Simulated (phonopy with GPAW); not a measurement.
# How the atoms of MgI₂ vibrate

MgI₂, trigonal, space group P3̄m1 (No. 164); a = 4.140 Å and c = 6.880 Å. The arrows show how the atoms move in two of the vibrations at the zone centre; half a period later all arrows turn round. Modes computed with PBE in GPAW and phonopy by finite displacements in a 1 × 1 × 1 supercell (6 × 6 × 4 k-points for the unit cell).

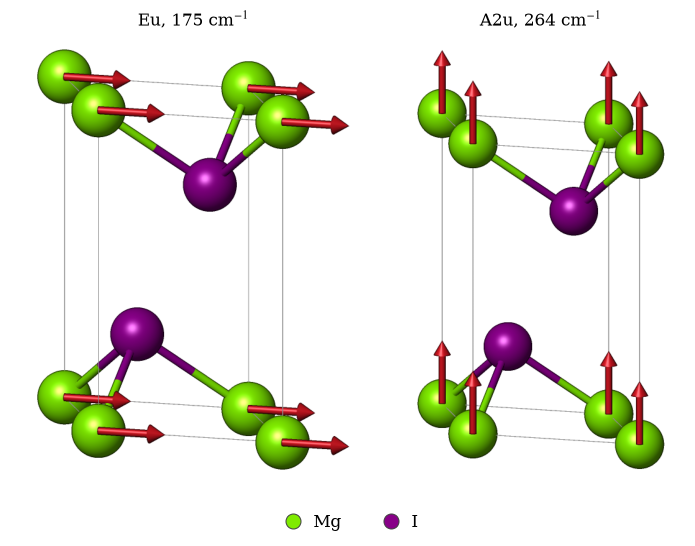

- The Eu mode at 175 cm⁻¹ is twofold, so the motion can also point elsewhere; in it Mg has 91 % of the kinetic energy.
- The A2u mode at 264 cm⁻¹: Mg has 91 % of the kinetic energy.

Its layers are held together partly by dispersion forces, which PBE leaves out, so spacings and soft modes between them are uncertain.

Run time: 2 min on 2 MPI ranks of Arm Neoverse V1, shared host (GPAW, forces on displaced supercells, PBE, MgI2, 3 atoms, k-mesh 6×6×4, supercell 1×1×1).
